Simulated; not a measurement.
# The substitutional impurity Ru_Si in SiO2 (P3_121) at charge −1

How does the lattice of SiO2 (P3_121) respond to Ru_Si at charge −1, and which states lie at the filling edge? The model is a cell of 72 host atoms with 1 Si taken out and 1 Ru put in.

Program: an electronic-structure code. Level of theory: plane-wave PAW DFT, r2SCAN; relaxation and single points of a defect supercell at fixed charge in a uniform background. Results are calculated unless marked as measured.

## 1. Set-up

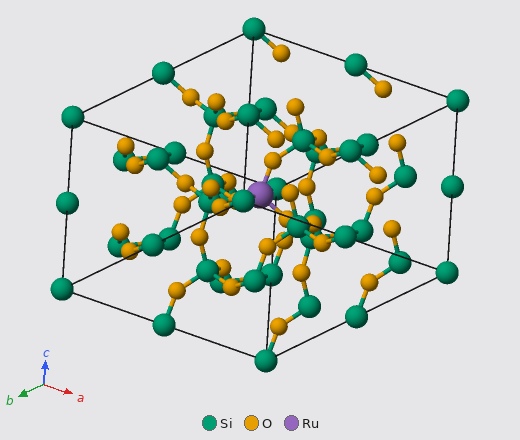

The cell as given, from a free direction (silicon teal, oxygen orange, ruthenium purple). Bonds to atoms that aren't drawn are left out. Some periodic images of atoms are drawn too.

The cell holds 72 atoms: 23 Si, 48 O and 1 Ru. Cell: a = 9.842 Å, b = 9.842 Å, c = 10.833 Å, α = 90.0°, β = 90.0°, γ = 120.0°. It derives from SiO2 (space group P3_121). Nearest the centre at fractional (0.266, 0.266, 0.500): Ru10 at 0.00 Å, O9 at 1.61 Å, O14 at 1.61 Å, O16 at 1.62 Å, O4 at 1.62 Å, Si30 at 3.06 Å, Si38 at 3.06 Å, Si12 at 3.06 Å. The cell carries charge −1.

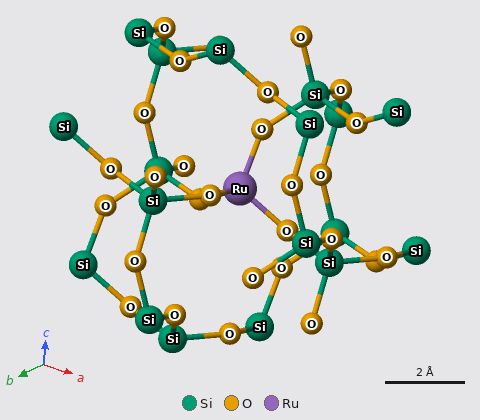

The atoms within 5 Å of the centre.

Known beforehand: the electronic dielectric constant, (2.49, 2.49, 2.52), and the static one, (4.64, 4.64, 4.86), computed on the host (DFPT, PBEsol, on the r2SCAN cell), and a cell off the functional's own equilibrium shifts the ionic part.

The cell's shortest repeat is 9.8 Å.

The run is spin-polarised, with the moment locked to 5 μB.

## 2. Geometry, r2SCAN

Random displacements of about 0.05 Å break the site symmetry at the start, so that the relaxation can reach a distorted minimum if there is one. Forces are taken at one point at (¼, ¼, ¼). The cell holds 1 electron more than the neutral one, with a uniform background that keeps it neutral on the whole. The moment is locked at 5 μB to get this spin state; other moments, where tried, are runs of their own.

Input file qm1_M5.relax/input.yaml:

```yaml
crystal:
  lattice:
    - [9.84220413, 0.0, 0.0]
    - [-4.92110207, 8.52359881, 0.0]
    - [0.0, 0.0, 10.83306953]
  atoms:
    - { symbol: Si, position: [0.26551436, 0.26551436, 0.0] }
    - { symbol: Si, position: [0.0, 0.23448564, 0.33333333] }
    - { symbol: Si, position: [0.23448564, 0.0, 0.16666667] }
    - { symbol: O, position: [0.13451903, 0.2066065, 0.39229212] }
    - { symbol: O, position: [0.2933935, 0.42791253, 0.05895878] }
    - { symbol: O, position: [0.07208747, 0.36548097, 0.22562545] }
    - { symbol: O, position: [0.2066065, 0.13451903, 0.10770788] }
    - { symbol: O, position: [0.36548097, 0.07208747, 0.27437455] }
    - { symbol: O, position: [0.42791253, 0.2933935, 0.44104122] }
    - { symbol: Ru, position: [0.26551436, 0.26551436, 0.5], spin: 5.0 }
    - { symbol: Si, position: [0.0, 0.23448564, 0.83333333] }
    - { symbol: Si, position: [0.23448564, 0.0, 0.66666667] }
    - { symbol: O, position: [0.13451903, 0.2066065, 0.89229212] }
    - { symbol: O, position: [0.2933935, 0.42791253, 0.55895878] }
    - { symbol: O, position: [0.07208747, 0.36548097, 0.72562545] }
    - { symbol: O, position: [0.2066065, 0.13451903, 0.60770788] }
    - { symbol: O, position: [0.36548097, 0.07208747, 0.77437455] }
    - { symbol: O, position: [0.42791253, 0.2933935, 0.94104122] }
    - { symbol: Si, position: [0.26551436, 0.76551436, 0.0] }
    - { symbol: Si, position: [0.0, 0.73448564, 0.33333333] }
    - { symbol: Si, position: [0.23448564, 0.5, 0.16666667] }
    - { symbol: O, position: [0.13451903, 0.7066065, 0.39229212] }
    - { symbol: O, position: [0.2933935, 0.92791253, 0.05895878] }
    - { symbol: O, position: [0.07208747, 0.86548097, 0.22562545] }
    - { symbol: O, position: [0.2066065, 0.63451903, 0.10770788] }
    - { symbol: O, position: [0.36548097, 0.57208747, 0.27437455] }
    - { symbol: O, position: [0.42791253, 0.7933935, 0.44104122] }
    - { symbol: Si, position: [0.26551436, 0.76551436, 0.5] }
    - { symbol: Si, position: [0.0, 0.73448564, 0.83333333] }
    - { symbol: Si, position: [0.23448564, 0.5, 0.66666667] }
    - { symbol: O, position: [0.13451903, 0.7066065, 0.89229212] }
    - { symbol: O, position: [0.2933935, 0.92791253, 0.55895878] }
    - { symbol: O, position: [0.07208747, 0.86548097, 0.72562545] }
    - { symbol: O, position: [0.2066065, 0.63451903, 0.60770788] }
    - { symbol: O, position: [0.36548097, 0.57208747, 0.77437455] }
    - { symbol: O, position: [0.42791253, 0.7933935, 0.94104122] }
    - { symbol: Si, position: [0.76551436, 0.26551436, 0.0] }
    - { symbol: Si, position: [0.5, 0.23448564, 0.33333333] }
    - { symbol: Si, position: [0.73448564, 0.0, 0.16666667] }
    - { symbol: O, position: [0.63451903, 0.2066065, 0.39229212] }
    - { symbol: O, position: [0.7933935, 0.42791253, 0.05895878] }
    - { symbol: O, position: [0.57208747, 0.36548097, 0.22562545] }
    - { symbol: O, position: [0.7066065, 0.13451903, 0.10770788] }
    - { symbol: O, position: [0.86548097, 0.07208747, 0.27437455] }
    - { symbol: O, position: [0.92791253, 0.2933935, 0.44104122] }
    - { symbol: Si, position: [0.76551436, 0.26551436, 0.5] }
    - { symbol: Si, position: [0.5, 0.23448564, 0.83333333] }
    - { symbol: Si, position: [0.73448564, 0.0, 0.66666667] }
    - { symbol: O, position: [0.63451903, 0.2066065, 0.89229212] }
    - { symbol: O, position: [0.7933935, 0.42791253, 0.55895878] }
    - { symbol: O, position: [0.57208747, 0.36548097, 0.72562545] }
    - { symbol: O, position: [0.7066065, 0.13451903, 0.60770788] }
    - { symbol: O, position: [0.86548097, 0.07208747, 0.77437455] }
    - { symbol: O, position: [0.92791253, 0.2933935, 0.94104122] }
    - { symbol: Si, position: [0.76551436, 0.76551436, 0.0] }
    - { symbol: Si, position: [0.5, 0.73448564, 0.33333333] }
    - { symbol: Si, position: [0.73448564, 0.5, 0.16666667] }
    - { symbol: O, position: [0.63451903, 0.7066065, 0.39229212] }
    - { symbol: O, position: [0.7933935, 0.92791253, 0.05895878] }
    - { symbol: O, position: [0.57208747, 0.86548097, 0.22562545] }
    - { symbol: O, position: [0.7066065, 0.63451903, 0.10770788] }
    - { symbol: O, position: [0.86548097, 0.57208747, 0.27437455] }
    - { symbol: O, position: [0.92791253, 0.7933935, 0.44104122] }
    - { symbol: Si, position: [0.76551436, 0.76551436, 0.5] }
    - { symbol: Si, position: [0.5, 0.73448564, 0.83333333] }
    - { symbol: Si, position: [0.73448564, 0.5, 0.66666667] }
    - { symbol: O, position: [0.63451903, 0.7066065, 0.89229212] }
    - { symbol: O, position: [0.7933935, 0.92791253, 0.55895878] }
    - { symbol: O, position: [0.57208747, 0.86548097, 0.72562545] }
    - { symbol: O, position: [0.7066065, 0.63451903, 0.60770788] }
    - { symbol: O, position: [0.86548097, 0.57208747, 0.77437455] }
    - { symbol: O, position: [0.92791253, 0.7933935, 0.94104122] }
  host:
    repeats: [2, 2, 2]
    atoms:
      - { symbol: Si, position: [0.53102872, 0.53102872, 0.0] }
      - { symbol: Si, position: [0.0, 0.46897128, 0.66666667] }
      # ... 7 more atoms of the perfect host
total_charge: -1
basis:
  ecutwfc: 500
  xc_grid: 2
hamiltonian:
  xc: r2scan
  pseudopotentials: { kind: paw, paw: { folder: soft_1 } }
kpoints:
  mp_grid: { grid: [1, 1, 1], shift: [0.25, 0.25, 0.25] }
magnetization:
  spin_polarized: true
  initial_magnetization: 5
  spin_locking: { lock_magnetization: hard }
scf:
  occupations: { method: fixed }
  max_iter: 80
output:
  forces: true
  charged_corrections:
    epsilon: [2.49, 2.49, 2.52]
    static_epsilon: [4.64, 4.64, 4.86]
    defect_position: [0.265514, 0.265514, 0.5]
relax:
  f_tol: 0.02
  max_steps: 80
  random_displacement: { amplitude: 0.05, seed: 6154 }
checkpoint:
  write: "../qm1_M5.relax.run"
  compress: false
  write_wavefunctions: true
  write_every: 100000
```

Launch:

```
dft run input.yaml --threads 4 --pin off --max-ram 15073MiB --backend cpu --events-out ev --progress --plain --runs-dir out
```

Numbers of over 12 decimals in the logs are rounded to 6 here.

Log:

```text
[... repeated set-up lines and file paths are left out, and long positions are rounded to six places ...]
Warning: This run holds its total moment fixed (magnetization.spin_locking.lock_magnetization: hard) and mixes its density by anderson or broyden (scf.mixing.algorithm, typed or taken by auto). [...]
Engine: dft, aarch64-unknown-linux-gnu
Pseudopotentials: kind: paw
Pseudopotential: Si, paw, valence charge 4, recommended cutoff 500 eV (meta_gga), soft_1/Si.paw
Pseudopotential: O, paw, valence charge 6, recommended cutoff 500 eV (meta_gga), soft_1/O.paw
Pseudopotential: Ru, paw, valence charge 16, recommended cutoff 500 eV (meta_gga), soft_1/Ru.paw
Functional definition: r2SCAN
  parameter k0 = 0.174
  parameter k1 = 0.065
  parameter a1 = 4.9479
  exchange = r2scan_x(k0 = k0, k1 = k1, a1 = a1)
  correlation = r2scan_c
Crystal: 72 atoms, lattice volume = 908.797 Å³
Basis set: ecut = 500 eV, 23025 PW (Γ), exchange–correlation on 144×144×160 points (8 copies of the dense FFT grid, shifted against one another)
Bands: 273, of which v1, the nominal top of the filled ones, is band 199 counted from 1 (198 counted from 0)
Symmetry: 1 space group operations
k-points: 1
Non-local potential: Si, projectors of the file, l = 0: 2, l = 1: 2, l = 2: 1
Non-local potential: O, projectors of the file, l = 0: 2, l = 1: 2, l = 2: 1
Non-local potential: Ru, projectors of the file, l = 0: 3, l = 1: 2, l = 2: 2, l = 3: 1
PAW form: soft (Blöchl's): semilocal exchange-correlation on the pseudo side does not see the compensation charge
PAW frozen core: Si, regenerated for the run's functional (the file was generated under x = pbe(κ = 0.804, μ = 0.219515), c = pbe(β = 0.066725))
PAW frozen core: O, regenerated for the run's functional (the file was generated under x = pbe(κ = 0.804, μ = 0.219515), c = pbe(β = 0.066725))
PAW frozen core: Ru, regenerated for the run's functional (the file was generated under x = pbe(κ = 0.804, μ = 0.219515), c = pbe(β = 0.066725))
PAW one-centre angular grid: Si, 302 points (default); XC on 160 Gauss nodes
PAW one-centre angular grid: O, 302 points (default); XC on 160 Gauss nodes
PAW one-centre angular grid: Ru, 590 points (default); XC on 160 Gauss nodes
Initial density: superposition of atomic densities (chi_scale 0.1, normalization cell, long waves kept (reshape's long-wave potential 0.28 eV rms))
Starting moments: Σ|m| = 5 μB on 1 of 72 sites
Initial wavefunctions: pseudopotential atomic-orbital guess
Functional: x = r2scan, c = r2scan; τ floored in thin density (d = 2e-4 eV/Å³)
SCF iter   1: F=—  HF=-47971.548928 eV  |F-HF|=—  |Δ(HF+E_count)|=         —  Δρ=6.52e-2 (↑6.52e-2 ↓6.48e-2)  dr2=1.37e2  dr2_τ=4.27e0  dr2_m=2.05e0  M=5.000 μB ∫|m|=5.007 μB  β_m=1.20  ethr=3.10e-3  ⟨swp⟩=5.0  Hψ=1785  notcnv=0  defer=138
preconditioner: auto → Resta (q_TF=auto, 2.377 Å⁻¹)  ε∞=3.0  [insulator: Δε(μ)=2.823 eV  Ē_g=15.097 eV  n_scr=212 (ndim 8)  ℏωp=21.1 eV  f_vac=0.005  ε∞_Penn≈3.0]
spin=Collinear: Resta preconditioning applied to the charge; magnetization (m = ρ↑ − ρ↓) channel mixes plain (no charge-response kernel on spin).
SCF iter   2: F=—  HF=-47947.491250 eV  |F-HF|=—  |Δ(HF+E_count)|=    2.41e1  Δρ=3.18e-2 (↑3.16e-2 ↓3.18e-2)  dr2=3.66e1  dr2_τ=4.13e-1  dr2_m=6.44e-3  M=5.000 μB ∫|m|=5.026 μB  β_m=1.20  ethr=3.10e-3  ⟨swp⟩=3.0  Hψ=979  notcnv=0  defer=144  κ⁻¹=1.0e0(r=1)
SCF iter   3: F=—  HF=-47944.736172 eV  |F-HF|=—  |Δ(HF+E_count)|=    2.76e0  Δρ=1.62e-2 (↑1.62e-2 ↓1.60e-2)  dr2=5.03e0  dr2_τ=8.99e-2  dr2_m=2.64e-2  M=5.000 μB ∫|m|=5.034 μB  β_m=1.20  ethr=3.10e-3  ⟨swp⟩=3.0  Hψ=935  notcnv=0  defer=143  κ⁻¹=6.6e-2(r=2)
SCF iter   4: F=—  HF=-47945.312381 eV  |F-HF|=—  |Δ(HF+E_count)|=   5.76e-1  Δρ=1.04e-2 (↑1.04e-2 ↓1.04e-2)  dr2=1.74e0  dr2_τ=3.99e-2  dr2_m=1.11e-3  M=5.000 μB ∫|m|=5.033 μB  β_m=1.20  ethr=1.27e-3  ⟨swp⟩=2.0  Hψ=492  notcnv=0  defer=143  κ⁻¹=7.9e-3(r=3)
SCF iter   5: F=—  HF=-47945.637709 eV  |F-HF|=—  |Δ(HF+E_count)|=   3.25e-1  Δρ=2.06e-3 (↑2.06e-3 ↓1.72e-3)  dr2=9.04e-2  dr2_τ=4.39e-3  dr2_m=6.92e-3  M=5.000 μB ∫|m|=5.037 μB  β_m=1.20  ethr=4.39e-4  ⟨swp⟩=3.0  Hψ=792  notcnv=0  defer=145  κ⁻¹=1.5e-3(r=4)
SCF iter   6: F=—  HF=-47945.672752 eV  |F-HF|=—  |Δ(HF+E_count)|=   3.50e-2  Δρ=1.01e-3 (↑9.71e-4 ↓1.01e-3)  dr2=2.73e-2  dr2_τ=6.39e-4  dr2_m=8.97e-5  M=5.000 μB ∫|m|=5.032 μB  β_m=1.20  ethr=2.28e-5  ⟨swp⟩=2.5  Hψ=810  notcnv=0  defer=145  κ⁻¹=3.0e-4(r=5)
SCF iter   7: F=—  HF=-47945.682171 eV  |F-HF|=—  |Δ(HF+E_count)|=   9.42e-3  Δρ=6.34e-4 (↑6.34e-4 ↓6.11e-4)  dr2=9.57e-3  dr2_τ=2.40e-4  dr2_m=2.97e-5  M=5.000 μB ∫|m|=5.032 μB  β_m=1.20  ethr=6.88e-6  ⟨swp⟩=2.5  Hψ=711  notcnv=0  defer=145  κ⁻¹=5.5e-5(r=6)
SCF iter   8: F=—  HF=-47945.688416 eV  |F-HF|=—  |Δ(HF+E_count)|=   6.25e-3  Δρ=2.70e-4 (↑2.70e-4 ↓2.65e-4)  dr2=1.54e-3  dr2_τ=4.56e-5  dr2_m=5.85e-5  M=5.000 μB ∫|m|=5.032 μB  β_m=1.20  ethr=2.41e-6  ⟨swp⟩=3.0  Hψ=946  notcnv=0  defer=145  κ⁻¹=2.3e-5(r=7)
SCF iter   9: F=—  HF=-47945.689720 eV  |F-HF|=—  |Δ(HF+E_count)|=   1.30e-3  Δρ=1.40e-4 (↑1.40e-4 ↓1.25e-4)  dr2=5.30e-4  dr2_τ=8.03e-6  dr2_m=3.93e-6  M=5.000 μB ∫|m|=5.032 μB  β_m=1.20  ethr=3.88e-7  ⟨swp⟩=2.0  Hψ=806  notcnv=0  defer=145  κ⁻¹=2.7e-6(r=8)
[...]
relax step   7: F+E_penalty+E_count = -47959.44964669 eV  Δ(F+E_penalty+E_count) = -2.380e-4 eV  max|allowed force component| = 5.058e-3 eV/Å  Δτ_max = 0.0057 Å  (7 SCF iters, accepted)
NSCF: frozen V_eff on 1 k-points
the band table was solved once a step of the walk had ended and its energy, with any forces and stress, was formed, with the checks that follow a solve (2930 applications of the Hamiltonian). They found nothing against the state; [...]
iter 1 solved again at ethr=2.24e-11 eV; its pass at ethr=3.10e-3 eV (dr2=8.90e-8 eV) is discarded
SCF iter   1: F=—  HF=-47959.449647 eV  |F-HF|=—  |Δ(HF+E_count)|=         —  Δρ=1.94e-6 (↑1.94e-6 ↓1.93e-6)  dr2=8.90e-8  dr2_τ=2.20e-9  dr2_m=8.00e-10  M=5.000 μB ∫|m|=5.069 μB  β_m=1.20  ethr=2.24e-11  ⟨swp⟩=1.0  Hψ=1516  notcnv=0
SCF iter   2: F=-47959.449647 eV  HF=-47959.449647 eV  |F-HF|=5.38e-8  |Δ(HF+E_count)|=   3.77e-8  Δρ=1.41e-6 (↑1.41e-6 ↓1.41e-6)  dr2=5.13e-8  dr2_τ=9.39e-10  dr2_m=1.55e-11  M=5.000 μB ∫|m|=5.069 μB  ethr=2.24e-11  ⟨swp⟩=3.0  Hψ=1180  notcnv=0
SCF 8 converged in 2 iterations: F = -47959.449647 eV  dr2 = 5.13e-8
NSCF: frozen V_eff on 1 k-points
the band table was solved once a step of the walk had ended and its energy, with any forces and stress, was formed, with the checks that follow a solve (1889 applications of the Hamiltonian). They found nothing against the state; [...]
SCF converged after 2 iterations
Stability not checked: this state was not tested for a lower state beside it, because the mixer in use, unlike msr1, does not test its closes by its own steps (another_mixer; see scf.mixing.algorithm and scf.lower_state_search)
Magnetization: 5.0000 μB (201.0000 up, 196.0000 down)
Absolute magnetization: 5.0690 μB (∫|ρ↑−ρ↓|, with the PAW one-centre terms)
Spin contamination: 0.0070 ħ² per cell (⟨S²⟩ above its minimum at these occupations)
Per-site moments (μB) at R_I (Å): [(2.0239077219910293e-5, 0.665158), (0.00473087, 0.652710), (1.858463294425793e-5, 0.663976), [... 69 left out ...]
Free energy (F): -47959.449647 eV
Harris-Foulkes:  -47959.449647 eV  (|F-HF|=5.38e-8)
Internal energy: -47959.449647 eV  (E = F + TS)
E sigma→0 (E₀):  -47959.449647 eV
Fermi energy:    5.005047 (↑ 5.005047, ↓ 2.875047) eV
--- Per-component energies (eV) ---
  E_band       = -2186.105943
  E_kinetic    = 9820.071193
  E_local      = -25834.456063  (includes V_loc(G=0)·N_el)
  E_nonlocal   = 3392.165025
  E_hartree    = 9507.313968
  E_xc         = -4838.087717
  E_vxc        = -6418.680721  (∫ρ·V_xc dr)
  E_paw        = -23407.018503  (= ΣΔE_a)
  E_vpaw       = -2564.064683  (= ΣTr[D̂ρ^β])
  E_aug_tail   = 0.014350  (compensation charges beyond the density's cutoff)
  E_vtau       = 404.217756  (kinetic-family band-sum trace: ∫τ·v_τ [+ j·A + Jᵃ·Aᵃ] dr)
  E_ewald      = -16595.849812
  E_core_change = -3.602088  (= ΣΔE_core)
  E_smearing   = -0.000000  (= −TS)
  E_closure    = 0.000000  (closes the sum)
  E_deformation_potential = -12.033371  (in the stress; not in F)
  Σ components = -47959.449647   (vs F -47959.449647, Δ=0.00e0)
--- Forces (eV/Å), atoms counted from 1 ---
  atom   1  Si     0.00213997     0.00098123     0.00068365
  atom   2  Si    -0.00025600     0.00212971     0.00072550
  [... 1 atom left out ...]
  atom   4  O     -0.00211431     0.00200958    -0.00040551
  [... 4 atoms left out ...]
  atom   9  O     -0.00103791    -0.00150850     0.00298969
  atom  10  Ru     0.00162249     0.00503581    -0.00175441
  [... 1 atom left out ...]
  atom  12  Si     0.00239658    -0.00105503    -0.00133672
  [... 1 atom left out ...]
  atom  14  O     -0.00135906    -0.00256666    -0.00292654
  [... 1 atom left out ...]
  atom  16  O      0.00226417     0.00023176     0.00103870
  [... 13 atoms left out ...]
  atom  30  Si    -0.00325602     0.00269424     0.00503297
  [... 1 atom left out ...]
  atom  32  O     -0.00008074    -0.00183569     0.00021055
  [... 5 atoms left out ...]
  atom  38  Si     0.00499300    -0.00128744    -0.00409671
  [... 34 atoms left out ...]
  max |Σ_I F_I| component: 1.43e-3 eV/Å
--- Charged-cell corrections in eV (Makov–Payne, q = -1.000 e, ε = [4.640, 4.640, 4.860]) ---
  F (periodic)     = -47959.449647  (uncorrected; the corrections below are reported, never added to it)
  E_corr1          = +0.447975  (monopole, q²α_M/2ε̄L, of the cell on which ε is isotropic)
  F Makov-Payne    = -47959.001672  (F + E_corr1; no measured alignment; for a localised charge, not one spread in a band: unchecked)
  no potential alignment in this run, which stands beside a crystal: run the host's input off dft write-host-input, and read the two finished runs by dft place-levels (neither reads a slab, a wire or a sheet, whose cell leaves a vacuum)
--- Band table (eV) ---
  k-point 0 ↑: bands = ["-72.1716", "-41.4890", "-41.4651", "-41.4577", [... 265 left out ...] "15.1174", "15.1770", "15.2073", "15.2571"]
  k-point 0 ↓: bands = ["-68.4193", "-37.5004", "-37.4625", "-37.4530", [... 265 left out ...] "15.1554", "15.2422", "15.2471", "15.2934"]
--- Relaxed structure (7 steps of the walk, 7 accepted, 0 SCFs on fresh bases) ---
  F+E_penalty+E_count = -47959.44964669 eV   max|allowed force component| = 5.058e-3 eV/Å
  atoms:
    - { symbol: Si, position: [0.273217, 0.273583, -2.9435183874335956e-5] }
    - { symbol: Si, position: [0.001766, 0.224409, 0.323167] }
    [... 1 atom left out ...]
    - { symbol: O, position: [0.137250, 0.188777, 0.357083] }
    [... 4 atoms left out ...]
    - { symbol: O, position: [0.491053, 0.313685, 0.444923] }
    - { symbol: Ru, position: [0.285618, 0.285921, 0.500069] }
    [... 1 atom left out ...]
    - { symbol: Si, position: [0.224041, 0.002034, 0.676822] }
    [... 1 atom left out ...]
    - { symbol: O, position: [0.313522, 0.491493, 0.555025] }
    [... 1 atom left out ...]
    - { symbol: O, position: [0.188339, 0.137490, 0.642981] }
    [... 13 atoms left out ...]
    - { symbol: Si, position: [0.233175, 0.523727, 0.669250] }
    [... 1 atom left out ...]
    - { symbol: O, position: [0.285254, 0.945530, 0.557473] }
    [... 5 atoms left out ...]
    - { symbol: Si, position: [0.523306, 0.233435, 0.330643] }
    [... 34 atoms left out ...]
```

Run time: 5.3 min. Hardware: 4 threads of Arm Neoverse V1, shared host; peak memory 3.7 GiB.

Relaxation path:

```tsv
step	energy less that of the first step (eV)	largest force component (eV/Å)
1	0.0000	16.2374
2	-10.0096	6.0280
3	-13.0042	0.9637
4	-13.6947	0.2343
5	-13.7564	0.0818
6	-13.7594	0.0213
7	-13.7596	0.0051
```

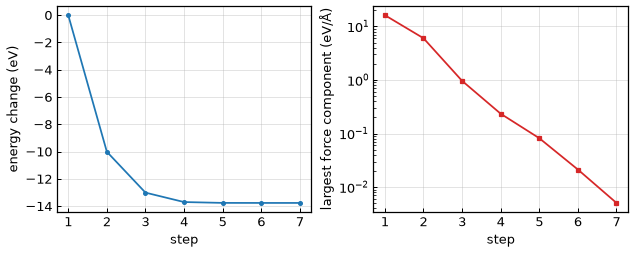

Energy and largest force along the relaxation.

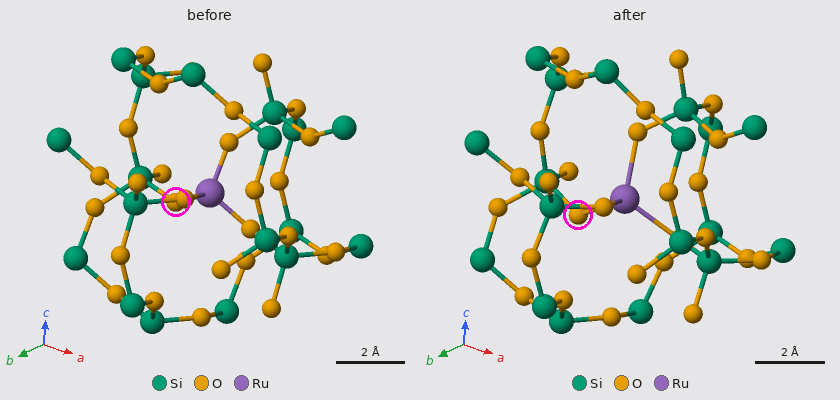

Before and after: the atoms that start within 5 Å of the centre. O14, which moves most, is ringed if it is among them.

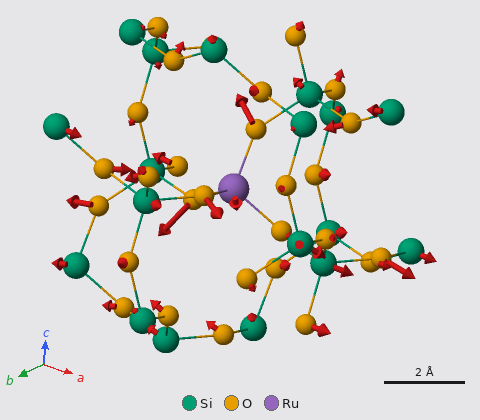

Displacements in the relaxation from the typed sites near the centre, exaggerated, the mean shift taken out; the longest in the cell stands for 0.55 Å.

The atoms that moved most (Å, from the sites as typed, ahead of the random displacement, the mean shift of all atoms taken out):

```tsv
atom	dx	dy	dz	length
O14	-0.114	0.537	-0.042	0.551
O9	0.522	0.168	0.042	0.550
O16	-0.194	0.021	0.382	0.429
O4	0.115	-0.157	-0.381	0.428
O40	0.301	-0.070	-0.180	0.357
O34	-0.211	0.226	0.179	0.357
O35	-0.190	0.088	0.136	0.250
O42	0.170	-0.121	-0.136	0.249
```

The largest force component ends at 0.0051 eV/Å, within the tolerance of 0.02 eV/Å. The energy fell by 13.76 eV, counted from the randomly displaced start.

Neighbours of Ru10 at the end:

```tsv
atom	distance (Å)
O9	1.992
O14	1.992
O16	2.012
O4	2.012
Si12	3.185
Si2	3.186
Si30	3.211
Si38	3.212
```

(Continued in part 2 of 2.)

[Logs are printed without paths, hosts, clocks, repeated set-up lines and the standing remarks that a program may print on its own settings, such as how far it seeks lower states.]

[Hosts, paths, dates, database ids (printed as entryN), source tags and the programs' standing remarks are cut or masked in the printed files.]

[A defect's name tells the site on which it was built; relaxed atoms can leave that site.]

[For some hosts the program warned that the k-mesh of the response run may be too coarse for force constants and the static dielectric constant; such warnings are not shown here.]
